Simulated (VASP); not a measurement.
# Single-point calculation at one volume of an equation of state of Se

Se (2 atoms in the cell), computed with Kohn-Sham DFT of a periodic cell, PBE, VASP PAW PBE potentials, recommended, no spin polarisation (VASP 6.6.1).

The structure derives from a Materials Project entry. Its volume is 1.03 times that of the source entry. It belongs to a series of runs on one base structure; here: grid = ENCUT=340 k=4x4x3 ISMEAR=0 SIGMA=0.05 PREC=Accurate EDIFF=1e-06 LREAL=False ADDGRID=False LASPH=True; volume scaled by 1.03.

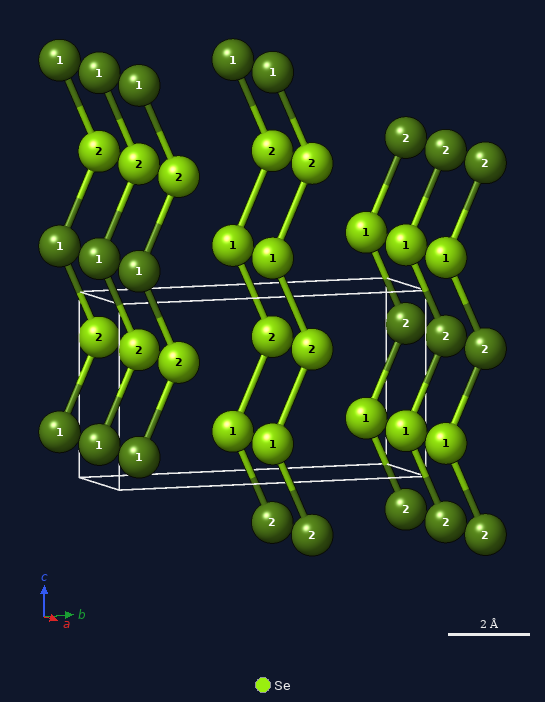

Figure 1. The input geometry (ball-and-stick view of the cell 2 times as large as that of the calculation, set on its symmetry axes, repeated 2 × 1 × 2, seen slightly off an axis; neighbours outside the cell are drawn fainter; atoms are numbered from 1 in the order of the input). Near neighbours in the crystal (not all of them lie inside the picture): Se has 2 Se at 2.56 Å.

## Key numbers

- outcome: converged
- space group (tolerance 0.01 Å): Cmcm (63)
- electrons treated: 12
- free energy: −6.5727 eV
- Fermi energy: 2.631 eV
- gap on the k-point mesh: none (metallic)
- pressure: 0.47 GPa
- largest force (length of the vector): 0.270 eV/Å
- hardware: 1 thread of Intel Xeon (Sapphire Rapids), 64 GiB of memory available, shared host
- wall time: 4.1 s
- peak memory: 0.14 GiB

## Notes

Settings chosen away from the usual ones: grid = ENCUT=340 k=4x4x3 ISMEAR=0 SIGMA=0.05 PREC=Accurate EDIFF=1e-06 LREAL=False ADDGRID=False LASPH=True; volume scaled by 1.03. The settings depart from the standard set-up of this series, which can bear on the numbers.

## INCAR
```
SYSTEM = Se
ADDGRID = .FALSE.
ALGO = Normal
EDIFF = 1E-6
ENCUT = 340
GGA = PE
ISIF = 2
ISMEAR = 0
LASPH = .TRUE.
LCHARG = .FALSE.
LREAL = .FALSE.
LWAVE = .FALSE.
NELM = 100
PREC = Accurate
SIGMA = 0.05
```

## KPOINTS
```
k-points
0
G
  4 4 3
  0 0 0
```

## POSCAR
```
Se
1.0
    1.4080749757     -4.0789954923      0.0000000000
    1.4080749757      4.0789954923      0.0000000000
    0.0000000000      0.0000000000      4.6591119094
Se
2
Direct
    0.0643446800      0.9356553200      0.2500000000
    0.9356553200      0.0643446800      0.7500000000
```

Launch command:
```bash
cat potpaw_PBE.64/Se/POTCAR > POTCAR
mpirun -np 1 vasp_std > vasp.out
```

## OSZICAR
```
N       E                     dE             d eps       ncg     rms          rms(c)
DAV:   1     0.415499607631E+02    0.41550E+02   -0.39983E+03   280   0.699E+02
DAV:   2    -0.424478927233E+01   -0.45795E+02   -0.43410E+02   446   0.130E+02
DAV:   3    -0.656482884542E+01   -0.23200E+01   -0.22911E+01   350   0.328E+01
DAV:   4    -0.658471216974E+01   -0.19883E-01   -0.19834E-01   342   0.336E+00
DAV:   5    -0.658483221562E+01   -0.12005E-03   -0.12002E-03   344   0.217E-01    0.524E+00
DAV:   6    -0.657473483950E+01    0.10097E-01   -0.11161E-02   316   0.775E-01    0.319E+00
DAV:   7    -0.657311176609E+01    0.16231E-02   -0.17799E-02   304   0.104E+00    0.130E-01
DAV:   8    -0.657272760552E+01    0.38416E-03   -0.34764E-03   298   0.414E-01    0.570E-02
DAV:   9    -0.657269816531E+01    0.29440E-04   -0.23406E-04   298   0.121E-01    0.279E-02
DAV:  10    -0.657271801832E+01   -0.19853E-04   -0.35949E-05   304   0.485E-02    0.464E-03
DAV:  11    -0.657271800355E+01    0.14769E-07   -0.34732E-06   314   0.141E-02
   1 F= -.65727180E+01 E0= -.65710860E+01  d E =-.326394E-02
```

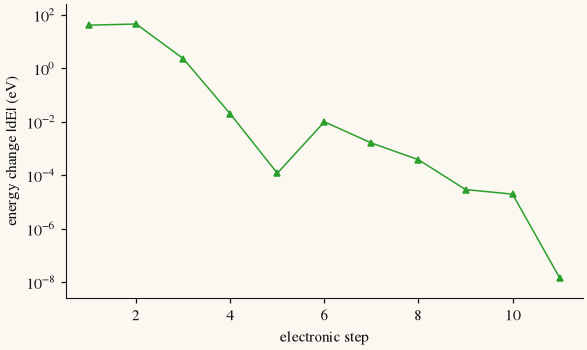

Figure 2. Convergence of the self-consistent field: energy change |dE| against the electronic step. It takes 11 electronic steps. The density is held fixed in the first few steps, and dE rises again when its update begins.

## Parts of OUTCAR
```
SYSTEM = Se
   EDIFF = 1E-6
   ENCUT = 340
   GGA = PE
   ISIF = 2
   ISMEAR = 0
   LASPH = .TRUE.
   LREAL = .FALSE.
   NELM = 100
   PREC = Accurate

 Found     14 irreducible k-points:

 Following reciprocal coordinates:
            Coordinates               Weight
  0.000000  0.000000  0.000000      1.000000
  0.250000  0.000000  0.000000      4.000000
  0.500000  0.000000  0.000000      2.000000
  0.250000  0.250000  0.000000      2.000000
  0.500000  0.250000  0.000000      4.000000
 -0.250000  0.250000  0.000000      2.000000
   k-points           NKPTS =     14   k-points in BZ     NKDIM =     14   number of bands    NBANDS=     10
   number of dos      NEDOS =    301   number of ions     NIONS =      2
   total plane-waves  NPLWV =  21952
   dimension x,y,z NGX =    28 NGY =   28 NGZ =   28
   dimension x,y,z NGXF=    56 NGYF=   56 NGZF=   56
   ions per type =               2
   NGX,Y,Z   is equivalent  to a cutoff of  10.79, 10.79,  9.99 a.u.
   NGXF,Y,Z  is equivalent  to a cutoff of  21.57, 21.57, 19.98 a.u.
 SYSTEM =  Se
   PREC   = accura    normal or accurate (medium, high low for compatibility)
   ISTART =      0    job   : 0-new  1-cont  2-samecut
   ICHARG =      2    charge: 1-file 2-atom 10-const
   ISPIN  =      1    spin polarized calculation?
   LNONCOLLINEAR =      F non collinear calculations
   LSORBIT =      F    spin-orbit coupling
   LASPH  =      T    aspherical Exc in radial PAW
   ENCUT  =  340.0 eV  24.99 Ry    5.00 a.u.   6.49  6.49  7.00*2*pi/ulx,y,z
   NELM   =    100;   NELMIN=  2; NELMDL= -5     # of ELM steps
   EDIFF  = 0.1E-05   stopping-criterion for ELM
   LREAL  =      F    real-space projection
   EDIFFG = 0.1E-04   stopping-criterion for IOM
   NSW    =      0    number of steps for IOM
   IBRION =     -1    ionic relax: 0-MD 1-quasi-New 2-CG
   NFREE  =      0    steps in history (QN), initial steepest desc. (CG)
   ISIF   =      2    stress and relaxation
   ISYM   =      2    0-nonsym 1-usesym 2-fastsym
   POTIM  = 0.5000    time-step for ionic-motion
   TEBEG  =    0.0;   TEEND  =   0.0 temperature during run
   PSTRESS=    0.0 pullay stress
   NELECT =      12.0000    total number of electrons
   NUPDOWN=      -1.0000    fix difference up-down
   EMIN   =  10.00;   EMAX   =-10.00  energy-range for DOS
   EFERMI =   0.00;   METHOD = LEGACY
   ISMEAR =     0;   SIGMA  =   0.05  broadening in eV -4-tet -1-fermi 0-gaus
   EFERMI_NEDOS =   21; number of points for ismear=-14 and -15
   IALGO  =     38    algorithm
   IMIX   =      4    mixing-type and parameters
     AMIX     =   0.40;   BMIX     =  1.00
     AMIX_MAG =   1.60;   BMIX_MAG =  1.00
  volume/ion in A,a.u.               =      26.76       180.58
  Fermi-wavevector in a.u.,A,eV,Ry     =   0.994560  1.879447 13.458210  0.989151
  Thomas-Fermi vector in A             =   2.126520
   LORBIT       =      0    0 simple, 1 ext, 2 COOP (PROOUT), +10 PAW based schemes
   GGA     = PE    functional components
   LHFCALC =     F    Hartree Fock is set to
   AEXX    =    0.0000 exact exchange contribution
   IVDW    =     0    specifies the selected vdW correction
   LEPSILON=     F    determine dielectric tensor
   LRPA    =     F    only Hartree local field effects (RPA)
 non-spin polarized calculation
 Gauss-broadening in eV      SIGMA  =   0.05
  energy-cutoff  :      340.00
  volume of cell :       53.52
 maximum number of plane-waves:       771
 NGX is ok and might be reduce to    28
   NGX = 13   NGY = 13   NGZ = 15

 number of electron      12.0000001 magnetization

 Free energy of the ion-electron system (eV)
  ---------------------------------------------------
  ext. energy  EPLUGINS =         0.00000000
  ---------------------------------------------------
  free energy    TOTEN  =        -6.57271800 eV

  energy without entropy =       -6.56945406  energy(sigma->0) =       -6.57108603

 E-fermi :   2.6309     XC(G=0):  -8.9689     alpha+bet : -8.0239

 val. band max:        2.6190265713   @ k =   0.2500   0.2500   0.0000
 cond. band min:       2.6768060773   @ k =   0.2500   0.0000   0.3333
 fundamental gap:      0.0577795060
 Fermi energy:         2.6308505368

 k-point     1 :       0.0000    0.0000    0.0000
  band No.  band energies     occupation
      1     -12.7288      2.00000
      2      -8.9369      2.00000
      3      -3.3657      2.00000
      4       0.6807      2.00000
      5       0.8566      2.00000
      6       4.9466      0.00000
      7       5.3061      0.00000
      8       7.2135      0.00000
      9       8.3859      0.00000
     10       9.7987      0.00000

 k-point     2 :       0.2500    0.0000    0.0000
  band No.  band energies     occupation
      1     -11.8565      2.00000
      2      -8.1127      2.00000
      3      -2.5951      2.00000
      4      -0.0633      2.00000
      5       0.9530      2.00000
      6       1.8890      2.00000
      7       2.8670      0.00000
      8       5.6830      0.00000
      9       9.5691      0.00000
     10      10.9823      0.00000

 k-point     3 :       0.5000    0.0000    0.0000
  band No.  band energies     occupation
      1     -10.5619      2.00000
      2      -6.8693      2.00000
      3      -3.3735      2.00000
      4      -1.5638      2.00000
      5      -0.4479      2.00000
      6       1.7817      2.00000
      7       2.5569      1.96344
      8       6.1530      0.00000
      9       8.0504      0.00000
     10       8.7924      0.00000

 k-point     4 :       0.2500    0.2500    0.0000
  band No.  band energies     occupation
      1     -10.5623      2.00000
      2      -6.8666      2.00000
      3      -3.3709      2.00000
      4      -1.5641      2.00000
      5      -0.4827      2.00000
      6       1.7649      2.00000
      7       2.6190      1.26195
      8       6.2168      0.00000
      9       7.8986      0.00000
     10       9.2320      0.00000

 k-point     5 :       0.5000    0.2500    0.0000
  band No.  band energies     occupation
      1     -11.7015      2.00000
      2      -8.2339      2.00000
      3      -2.4192      2.00000
      4      -0.2565      2.00000
      5       0.0367      2.00000
      6       1.7357      2.00000
      7       2.9309      0.00000
      8       4.7468      0.00000
      9      11.0137      0.00000
     10      11.4414      0.00000

 k-point     6 :      -0.2500    0.2500    0.0000
  band No.  band energies     occupation
      1     -12.6093      2.00000
      2      -9.0241      2.00000
      3      -3.2239      2.00000
      4      -0.6322      2.00000
      5       1.2541      2.00000
      6       4.4326      0.00000
      7       4.8524      0.00000
      8       7.2637      0.00000
      9       9.4970      0.00000
     10      11.5856      0.00000

 [... further k-points ...]

------------------------ aborting loop because EDIFF is reached ----------------------------------------

  FORCE on cell =-STRESS in cart. coord.  units (eV):
  Direction    XX          YY          ZZ          XY          YZ          ZX
  --------------------------------------------------------------------------------------
  -------------------------------------------------------------------------------------
  Total        0.6791347     -0.0746727     -0.1348506      0.0000000      0.0000000      0.0000000
  in kB       20.3307935     -2.2354264     -4.0369300      0.0000000      0.0000000      0.0000000
  external PRESSURE =       4.6861457 kB  Pullay stress =       0.0000000 kB

 VOLUME and BASIS-vectors are now :
 -----------------------------------------------------------------------------
  energy-cutoff  :      340.00
  volume of cell :       53.52
      direct lattice vectors                 reciprocal lattice vectors
     1.408074976 -4.078995492  0.000000000     0.355094728 -0.122579199  0.000000000
     1.408074976  4.078995492  0.000000000     0.355094728  0.122579199  0.000000000
     0.000000000  0.000000000  4.659111909     0.000000000  0.000000000  0.214633179

 POSITION                                       TOTAL-FORCE (eV/Angst)
 -----------------------------------------------------------------------------------
      1.40807      3.55407      1.16478         0.000000      0.270114     -0.000000
      1.40807     -3.55407      3.49433         0.000000     -0.270114      0.000000
 -----------------------------------------------------------------------------------
    total drift:                               -0.000000      0.000000      0.000000

  FREE ENERGIE OF THE ION-ELECTRON SYSTEM (eV)
  ---------------------------------------------------
  free  energy   TOTEN  =        -6.5727180035 eV

  energy  without entropy=       -6.5694540606  energy(sigma->0) =       -6.57108603
```

## CONTCAR
```
Se
   1.00000000000000
     1.4080749757000000   -4.0789954922999998    0.0000000000000000
     1.4080749757000000    4.0789954922999998    0.0000000000000000
     0.0000000000000000    0.0000000000000000    4.6591119094000000
  Se
     2
Direct
     0.0643446799999978    0.9356553200000022    0.2500000000000000
     0.9356553200000022    0.0643446799999978    0.7500000000000000

  0.00000000E+00  0.00000000E+00  0.00000000E+00
  0.00000000E+00  0.00000000E+00  0.00000000E+00
```
